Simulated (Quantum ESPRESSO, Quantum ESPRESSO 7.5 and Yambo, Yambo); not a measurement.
**A GW chain in Yambo: TlCl (Pm-3m)**

Wanted: ground state, empty states, screening and self-energy for TlCl (Pm-3m).

Program: Quantum ESPRESSO 7.5 and Yambo 5.3.0. Level of theory: PBE and many-body steps on it, plane waves. Results are calculated unless marked as measured.

The database entry behind the starting cell differs from later determinations by our own check (0.1 to 0.3 % short, probably kX units), so it need not match the best structure at ambient conditions.

### Step 1. Set-up

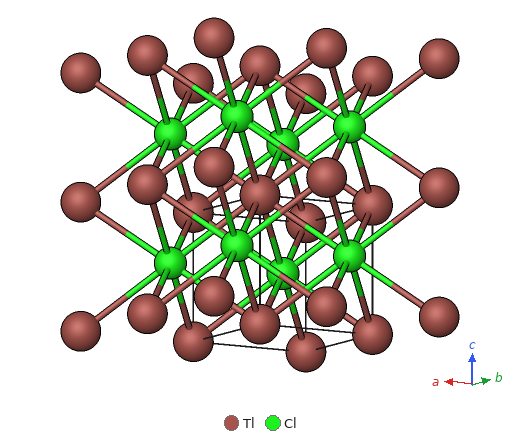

The starting structure, seen from a free direction (thallium brown, chlorine green). 2×2×2 cells are drawn. Some periodic images of atoms are drawn too.

Structure file:

```cif
data_structure
_symmetry_space_group_name_H-M 'P 1'
_symmetry_Int_Tables_number 1
_cell_length_a 3.8340
_cell_length_b 3.8340
_cell_length_c 3.8340
_cell_angle_alpha 90.000
_cell_angle_beta 90.000
_cell_angle_gamma 90.000
_cell_volume 56.36
loop_
_atom_site_label
_atom_site_type_symbol
_atom_site_fract_x
_atom_site_fract_y
_atom_site_fract_z
_atom_site_occupancy
Tl1 Tl 0.00000 0.00000 0.00000 1
Cl2 Cl 0.50000 0.50000 0.50000 1
```

The cell and positions come from the Crystallography Open Database and are kept as given unless a step says otherwise. Spin-orbit coupling is left out unless a step names it.

### Step 2. Ground state

This step: Quantum ESPRESSO 7.5; DFT, PBE, plane waves, norm-conserving pseudopotentials.

The ground-state density comes first.

pw.in

```
&control
  calculation = 'scf'
  prefix = 'x'
  outdir = 'o'
  pseudo_dir = 'pseudo'
/
&system
  ibrav = 0
  nat = 2
  ntyp = 2
  ecutwfc = 76.0
  nbnd = 19
  force_symmorphic = .true.
/
&electrons
  conv_thr = 1e-10
  electron_maxstep = 80
  mixing_beta = 0.5
/
ATOMIC_SPECIES
  Tl 204.38 Tl.upf
  Cl 35.45 Cl.upf
CELL_PARAMETERS angstrom
  3.8340000000 0.0000000000 0.0000000000
  0.0000000000 3.8340000000 0.0000000000
  0.0000000000 0.0000000000 3.8340000000
ATOMIC_POSITIONS crystal
  Tl 0.0000000000 0.0000000000 0.0000000000
  Cl 0.5000000000 0.5000000000 0.5000000000
K_POINTS automatic
  6 6 6 0 0 0
```

On the command line:

```sh
> OMP_NUM_THREADS=1 mpirun -n 4 pw.x -nk 4 -in pw.in > pw.out
```

Log:

```text
Program PWSCF v.7.5 starts

     This program is part of the open-source Quantum ESPRESSO suite
     for quantum simulation of materials; please cite
         "P. Giannozzi et al., J. Phys.:Condens. Matter 21 395502 (2009);
         "P. Giannozzi et al., J. Phys.:Condens. Matter 29 465901 (2017);
         "P. Giannozzi et al., J. Chem. Phys. 152 154105 (2020);
     in publications or presentations arising from this work. More details at
     Message from routine setup:
     using ibrav=0 with symmetry is DISCOURAGED, use correct ibrav instead

     G-vector sticks info

     bravais-lattice index     =            0
     lattice parameter (alat)  =       7.2452  a.u.
     unit-cell volume          =     380.3233 (a.u.)^3
     number of atoms/cell      =            2
     number of atomic types    =            2
     number of electrons       =        28.00
     number of Kohn-Sham states=           19
     kinetic-energy cutoff     =      76.0000  Ry
     charge density cutoff     =     304.0000  Ry
     scf convergence threshold =      1.0E-10
     mixing beta               =       0.5000
     number of iterations used =            8  plain     mixing
     Exchange-correlation= PBE
                           (   1   4   3   4   0   0   0)

     celldm(1)=   7.245210  celldm(2)=   0.000000  celldm(3)=   0.000000
     celldm(4)=   0.000000  celldm(5)=   0.000000  celldm(6)=   0.000000

     crystal axes: (cart. coord. in units of alat)
               a(1) = (   1.000000   0.000000   0.000000 )
               a(2) = (   0.000000   1.000000   0.000000 )
               a(3) = (   0.000000   0.000000   1.000000 )

     reciprocal axes: (cart. coord. in units 2 pi/alat)
               b(1) = (  1.000000  0.000000  0.000000 )
               b(2) = (  0.000000  1.000000  0.000000 )
               b(3) = (  0.000000  0.000000  1.000000 )
     Pseudo is Norm-conserving + core correction, Zval = 21.0
     Generated using ONCVPSP code by D. R. Hamann
     Using radial grid of 2026 points,  7 beta functions with:
     Pseudo is Norm-conserving + core correction, Zval =  7.0
     Generated using ONCVPSP code by D. R. Hamann
     Using radial grid of 1028 points,  6 beta functions with:
     Tl               21.00   204.38000     Tl( 1.00)
     Cl                7.00    35.45000     Cl( 1.00)

     48 Sym. Ops., with inversion, found

   Cartesian axes

     site n.     atom                  positions (alat units)
         1        Tl     tau(   1) = (   0.0000000   0.0000000   0.0000000  )
         2        Cl     tau(   2) = (   0.5000000   0.5000000   0.5000000  )

     number of k points=    20
                       cart. coord. in units 2pi/alat
        k(    1) = (   0.0000000   0.0000000   0.0000000), wk =   0.0092593
        k(    2) = (   0.0000000   0.0000000   0.1666667), wk =   0.0555556
        k(    3) = (   0.0000000   0.0000000   0.3333333), wk =   0.0555556
        k(    4) = (   0.0000000   0.0000000  -0.5000000), wk =   0.0277778
        k(    5) = (   0.0000000   0.1666667   0.1666667), wk =   0.1111111
        k(    6) = (   0.0000000   0.1666667   0.3333333), wk =   0.2222222
        k(    7) = (   0.0000000   0.1666667  -0.5000000), wk =   0.1111111
        k(    8) = (   0.0000000   0.3333333   0.3333333), wk =   0.1111111
        k(    9) = (   0.0000000   0.3333333  -0.5000000), wk =   0.1111111
        k(   10) = (   0.0000000  -0.5000000  -0.5000000), wk =   0.0277778
     [... 8 further rows ...]
        k(   19) = (   0.3333333  -0.5000000  -0.5000000), wk =   0.0555556
        k(   20) = (  -0.5000000  -0.5000000  -0.5000000), wk =   0.0092593

     Dense  grid:    34049 G-vectors     FFT dimensions: (  45,  45,  45)

     Initial potential from superposition of free atoms

     starting charge      27.9950, renormalised to      28.0000
     Starting wfcs are   17 randomized atomic wfcs +    2 random wfcs

     per-process dynamical memory:    31.6 Mb

     Self-consistent Calculation

     iteration #  1     ecut=    76.00 Ry     beta= 0.50

     Threshold (ethr) on eigenvalues was too large:
     Diagonalizing with lowered threshold

     total energy              =    -415.03210757 Ry
     estimated scf accuracy    <       0.08675377 Ry

     iteration #  2     ecut=    76.00 Ry     beta= 0.50

     total energy              =    -415.05489661 Ry
     estimated scf accuracy    <       0.00770001 Ry

     iteration #  3     ecut=    76.00 Ry     beta= 0.50

     total energy              =    -415.05599367 Ry
     estimated scf accuracy    <       0.00075714 Ry

     iteration #  4     ecut=    76.00 Ry     beta= 0.50

     total energy              =    -415.05607100 Ry
     estimated scf accuracy    <       0.00001937 Ry

     iteration #  5     ecut=    76.00 Ry     beta= 0.50

     total energy              =    -415.05605109 Ry
     estimated scf accuracy    <       0.00007219 Ry

     iteration #  6     ecut=    76.00 Ry     beta= 0.50

     total energy              =    -415.05606569 Ry
     estimated scf accuracy    <       0.00000182 Ry

     iteration #  7     ecut=    76.00 Ry     beta= 0.50

     total energy              =    -415.05606606 Ry
     estimated scf accuracy    <       0.00000012 Ry

     iteration #  8     ecut=    76.00 Ry     beta= 0.50

     total energy              =    -415.05606607 Ry
     estimated scf accuracy    <       0.00000001 Ry

     iteration #  9     ecut=    76.00 Ry     beta= 0.50

     total energy              =    -415.05606607 Ry
     estimated scf accuracy    <          3.8E-10 Ry

     iteration # 10     ecut=    76.00 Ry     beta= 0.50

     End of self-consistent calculation

          k = 0.0000 0.0000 0.0000 (  4337 PWs)   bands (ev):

  -118.6093 -63.7155 -63.7155 -63.7155  -7.1470  -3.3081  -3.3081  -3.0638
    -3.0638  -3.0638   2.0752   5.1077   5.1077   5.1077  14.4337  14.4337
    14.4551  14.4551  14.4551

          k = 0.0000 0.0000 0.1667 (  4248 PWs)   bands (ev):

  -118.6091 -63.7157 -63.7155 -63.7155  -7.0872  -3.3044  -3.2641  -3.0842
    -3.0842  -3.0619   1.8358   5.2094   5.2094   5.3345  12.2775  14.1348
    14.1348  14.5996  16.0531

          k = 0.0000 0.0000 0.3333 (  4228 PWs)   bands (ev):

  -118.6091 -63.7160 -63.7155 -63.7155  -6.9617  -3.2972  -3.1801  -3.1245
    -3.1245  -3.0582   1.3939   5.4244   5.4244   5.9928   9.9717  13.5018
    13.5018  15.0373  18.2822

          k = 0.0000 0.0000-0.5000 (  4220 PWs)   bands (ev):

     [... further k-points ...]

     highest occupied, lowest unoccupied level (ev):     6.6329    8.7169

!    total energy              =    -415.05606607 Ry
     estimated scf accuracy    <          3.8E-11 Ry

     The total energy is the sum of the following terms:
     one-electron contribution =    -230.58628602 Ry
     hartree contribution      =     117.74791698 Ry
     xc contribution           =     -77.78735634 Ry
     ewald contribution        =    -224.43034069 Ry

     convergence has been achieved in  10 iterations

     XML data file, charge density, pseudopotentials, collected wavefunctions

=------------------------------------------------------------------------------=
   JOB DONE.
=------------------------------------------------------------------------------=
```

Wall time 6.8 s (4 MPI ranks of Arm Neoverse V2, shared host); peak memory 0.28 GiB; 27 s of CPU time.

Numbers from this step:

| Property | Result |
| --- | --- |
| total energy | -5647.1255 eV |
| gap | 2.084 eV |
| k of the valence top | 0, 0, -0.5 |
| k of the conduction bottom | 0, 0, -0.5 |
| least direct gap | 2.084 eV |

The gap is direct, at (0.000, 0.000, -0.500).

### Step 3. Bands along the symmetry lines

The cheap functional maps the bands first; the places of the edges decide which points the dearer methods must see.

pw.in

```
&control
  calculation = 'bands'
  prefix = 'x'
  outdir = 'o'
  pseudo_dir = 'pseudo'
/
&system
  ibrav = 0
  nat = 2
  ntyp = 2
  ecutwfc = 76.0
  nbnd = 20
  force_symmorphic = .true.
/
&electrons
  conv_thr = 1e-9
  electron_maxstep = 80
  diago_full_acc = .true.
  diago_thr_init = 5e-6
/
ATOMIC_SPECIES
  Tl 204.38 Tl.upf
  Cl 35.45 Cl.upf
CELL_PARAMETERS angstrom
  3.8340000000 0.0000000000 0.0000000000
  0.0000000000 3.8340000000 0.0000000000
  0.0000000000 0.0000000000 3.8340000000
ATOMIC_POSITIONS crystal
  Tl 0.0000000000 0.0000000000 0.0000000000
  Cl 0.5000000000 0.5000000000 0.5000000000
K_POINTS crystal
  50
  0.00000000 0.00000000 0.00000000 1
  0.00000000 0.06250000 0.00000000 1
  0.00000000 0.12500000 0.00000000 1
  0.00000000 0.18750000 0.00000000 1
  0.00000000 0.25000000 0.00000000 1
  0.00000000 0.31250000 0.00000000 1
  0.00000000 0.37500000 0.00000000 1
  0.00000000 0.43750000 0.00000000 1
  0.00000000 0.50000000 0.00000000 1
  0.06250000 0.50000000 0.00000000 1
  0.12500000 0.50000000 0.00000000 1
  0.18750000 0.50000000 0.00000000 1
  0.25000000 0.50000000 0.00000000 1
  0.31250000 0.50000000 0.00000000 1
  0.37500000 0.50000000 0.00000000 1
  0.43750000 0.50000000 0.00000000 1
  0.50000000 0.50000000 0.00000000 1
  0.43750000 0.43750000 0.00000000 1
  0.37500000 0.37500000 0.00000000 1
  0.31250000 0.31250000 0.00000000 1
  0.25000000 0.25000000 0.00000000 1
  0.18750000 0.18750000 0.00000000 1
  0.12500000 0.12500000 0.00000000 1
  0.06250000 0.06250000 0.00000000 1
  0.00000000 0.00000000 0.00000000 1
  0.06250000 0.06250000 0.06250000 1
  0.12500000 0.12500000 0.12500000 1
  0.18750000 0.18750000 0.18750000 1
  0.25000000 0.25000000 0.25000000 1
  0.31250000 0.31250000 0.31250000 1
  0.37500000 0.37500000 0.37500000 1
  0.43750000 0.43750000 0.43750000 1
  0.50000000 0.50000000 0.50000000 1
  0.43750000 0.50000000 0.43750000 1
  0.37500000 0.50000000 0.37500000 1
  0.31250000 0.50000000 0.31250000 1
  0.25000000 0.50000000 0.25000000 1
  0.18750000 0.50000000 0.18750000 1
  0.12500000 0.50000000 0.12500000 1
  0.06250000 0.50000000 0.06250000 1
  0.00000000 0.50000000 0.00000000 1
  0.50000000 0.50000000 0.50000000 1
  0.50000000 0.50000000 0.43750000 1
  0.50000000 0.50000000 0.37500000 1
  0.50000000 0.50000000 0.31250000 1
  0.50000000 0.50000000 0.25000000 1
  0.50000000 0.50000000 0.18750000 1
  0.50000000 0.50000000 0.12500000 1
  0.50000000 0.50000000 0.06250000 1
  0.50000000 0.50000000 0.00000000 1
```

Log:

```text
[banner, memory and clock lines left out]
Program PWSCF v.7.5 starts

     Atomic positions and unit cell read from directory:
     o/x.save/

     Message from routine setup:
     using ibrav=0 with symmetry is DISCOURAGED, use correct ibrav instead

     G-vector sticks info

     bravais-lattice index     =            0
     lattice parameter (alat)  =       7.2452  a.u.
     unit-cell volume          =     380.3233 (a.u.)^3
     number of atoms/cell      =            2
     number of atomic types    =            2
     number of electrons       =        28.00
     number of Kohn-Sham states=           20
     kinetic-energy cutoff     =      76.0000  Ry
     charge density cutoff     =     304.0000  Ry
     Exchange-correlation= PBE
                           (   1   4   3   4   0   0   0)

     celldm(1)=   7.245210  celldm(2)=   0.000000  celldm(3)=   0.000000
     celldm(4)=   0.000000  celldm(5)=   0.000000  celldm(6)=   0.000000

     crystal axes: (cart. coord. in units of alat)
               a(1) = (   1.000000   0.000000   0.000000 )
               a(2) = (   0.000000   1.000000   0.000000 )
               a(3) = (   0.000000   0.000000   1.000000 )

     reciprocal axes: (cart. coord. in units 2 pi/alat)
               b(1) = (  1.000000  0.000000  0.000000 )
               b(2) = (  0.000000  1.000000  0.000000 )
               b(3) = (  0.000000  0.000000  1.000000 )
     Pseudo is Norm-conserving + core correction, Zval = 21.0
     Generated using ONCVPSP code by D. R. Hamann
     Using radial grid of 2026 points,  7 beta functions with:
     Pseudo is Norm-conserving + core correction, Zval =  7.0
     Generated using ONCVPSP code by D. R. Hamann
     Using radial grid of 1028 points,  6 beta functions with:
     Tl               21.00   204.38000     Tl( 1.00)
     Cl                7.00    35.45000     Cl( 1.00)

     48 Sym. Ops., with inversion, found

   Cartesian axes

     site n.     atom                  positions (alat units)
         1        Tl     tau(   1) = (   0.0000000   0.0000000   0.0000000  )
         2        Cl     tau(   2) = (   0.5000000   0.5000000   0.5000000  )

     number of k points=    50
                       cart. coord. in units 2pi/alat
        k(    1) = (   0.0000000   0.0000000   0.0000000), wk =   0.0400000
        k(    2) = (   0.0000000   0.0625000   0.0000000), wk =   0.0400000
        k(    3) = (   0.0000000   0.1250000   0.0000000), wk =   0.0400000
[...]
[... 38 further rows ...]
        k(   49) = (   0.5000000   0.5000000   0.0625000), wk =   0.0400000
        k(   50) = (   0.5000000   0.5000000   0.0000000), wk =   0.0400000

     Dense  grid:    34049 G-vectors     FFT dimensions: (  45,  45,  45)

     The potential is recalculated from file :
     o/x.save/charge-density

     Starting wfcs are   17 randomized atomic wfcs +    3 random wfcs

     Band Structure Calculation

     End of band structure calculation

          k = 0.0000 0.0000 0.0000 (  4337 PWs)   bands (ev):

  -118.6092 -63.7155 -63.7155 -63.7155  -7.1469  -3.3080  -3.3080  -3.0637
    -3.0637  -3.0637   2.0752   5.1077   5.1077   5.1077  14.4337  14.4337
    14.4551  14.4551  14.4551  19.1562

          k = 0.0000 0.0625 0.0000 (  4260 PWs)   bands (ev):

  -118.6090 -63.7155 -63.7155 -63.7155  -7.1380  -3.3075  -3.3013  -3.0668
[...]
14.4064  14.4574  15.0424  19.3942

          k = 0.0000 0.1250 0.0000 (  4256 PWs)   bands (ev):

[...]
14.2674  14.5279  15.6234  19.9807

[...]
k = 0.5000 0.5000 0.0625 (  4264 PWs)   bands (ev):

[...]
14.5854  15.1600  18.0134  18.0134

          k = 0.5000 0.5000 0.0000 (  4260 PWs)   bands (ev):

  -118.6091 -63.7161 -63.7161 -63.7154  -6.7895  -3.2117  -3.1223  -3.1222
    -3.0877  -2.9974   3.2683   3.6475   3.6475   5.5824  11.5232  11.5232
    15.0366  15.1054  17.9435  17.9436

     XML data file, pseudopotentials, collected wavefunctions
```

It took 4.4 s on 4 MPI ranks; peak memory 0.24 GiB; 17 s of CPU time.

This step gave:

* gap: 2.084 eV
* k of the valence top: 0, 0.5, 0
* k of the conduction bottom: 0, 0.5, 0
* least direct gap: 2.084 eV

The gap is 2.084 eV, as in the run before at this level.

Electronic bands along the path, in eV, zero at the top of the highest filled band:

| point | band 11 | band 12 | band 13 | band 14 | band 15 | band 16 | band 17 | band 18 |
| --- | --- | --- | --- | --- | --- | --- | --- | --- |
| Γ | -4.56 | -1.53 | -1.53 | -1.53 | 7.80 | 7.80 | 7.82 | 7.82 |
| X | -5.44 | -1.09 | -1.09 | 0.00 | 2.08 | 6.56 | 6.56 | 8.73 |
| M | -3.36 | -2.99 | -2.99 | -1.05 | 4.89 | 4.89 | 8.40 | 8.47 |
| Γ | -4.56 | -1.53 | -1.53 | -1.53 | 7.80 | 7.80 | 7.82 | 7.82 |
| R | -2.16 | -2.02 | -2.02 | -2.02 | 2.54 | 2.54 | 2.54 | 12.84 |
| X | -5.44 | -1.09 | -1.09 | 0.00 | 2.08 | 6.56 | 6.56 | 8.73 |
| jump to R | -2.16 | -2.02 | -2.02 | -2.02 | 2.54 | 2.54 | 2.54 | 12.84 |
| M | -3.36 | -2.99 | -2.99 | -1.05 | 4.89 | 4.89 | 8.40 | 8.47 |

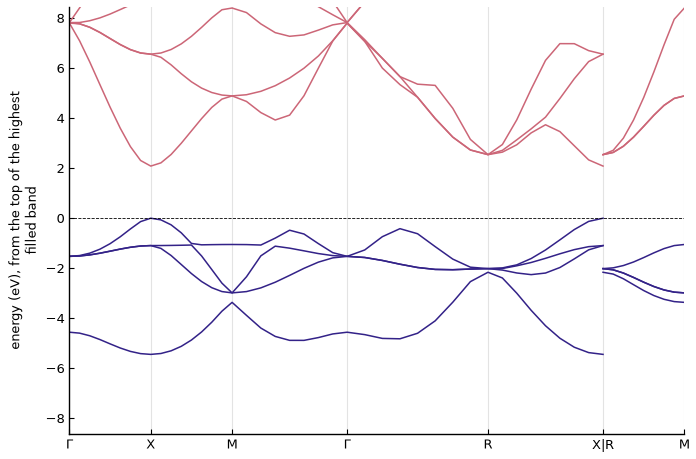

Electronic bands along the path; lines of filled and empty bands in two colours.

(Continued in part 2 of 3.)

[Paths, hosts, dates, memory and timing lines, banners, echoed tables and standing remarks are left out of the program output.]

[Logs are printed without paths, hosts, clocks, repeated set-up lines and the standing remarks that a program may print on its own settings, such as how far it seeks lower states.]

[Runs of the session that timed out or met a known fault of the program may be left out.]

[Hosts, paths, dates, database ids (printed as entryN), source tags and the programs' standing remarks are cut or masked in the printed files.]
